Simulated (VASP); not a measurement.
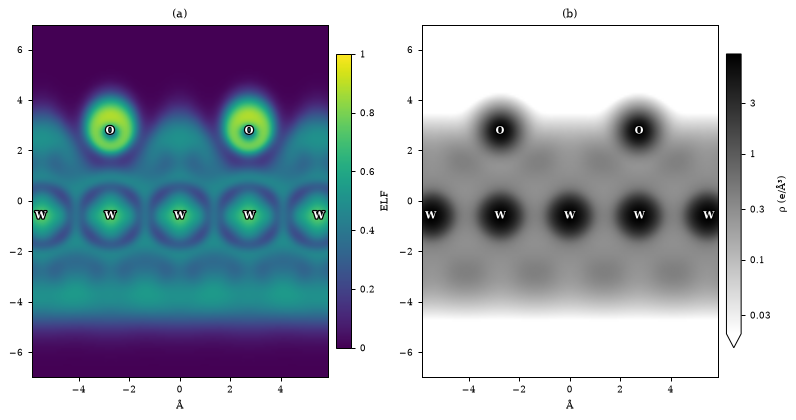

W₁₂O (slab). (a) electron localisation function; (b) valence pseudo-density on the (100) plane of the calculation cell, a cut from vacuum to vacuum.

Not relaxed (largest force 1.4 eV/Å).

Method: Kohn-Sham DFT of a periodic cell, PBE, VASP PAW PBE potentials, recommended in VASP.

Core electrons are frozen (PAW), and the valence fields are smoothed inside the atomic spheres.

```
CELL_PARAMETERS angstrom
5.51409 0.00000 0.00000
-1.83803 5.19873 0.00000
0.00000 0.00000 21.35601
ATOMIC_POSITIONS crystal
W 0.25000 0.25000 0.18730
W 0.25000 0.75000 0.18730
W 0.75000 0.25000 0.18730
W 0.75000 0.75000 0.18730
W 0.00000 0.00000 0.28929
W 0.00000 0.50000 0.28929
W 0.50000 0.00000 0.28929
W 0.50000 0.50000 0.28929
W 0.25000 0.25000 0.39127
W 0.25000 0.75000 0.39127
W 0.75000 0.25000 0.39127
W 0.75000 0.75000 0.39127
O 0.50000 0.50000 0.44699
```

Question: Describe what can be read from this map.

Answer: The section cuts through W and O sites. W–W (2.76 Å): ρ at the midpoint is about 0.4 e/Å³; the ELF is about 0.35 at the midpoint. The density dies away to nearly zero in the vacuum. The features right at W lie inside the PAW spheres, where the map follows smoothed inner orbitals and isn't to be read closely.

The PBE single point behind this (13 atoms in its input) took 22 min on one MPI rank of Intel Xeon Platinum 8488C (Sapphire Rapids). The command was `mpirun -np 1 vasp_std > vasp.out`. The host was shared with other jobs.
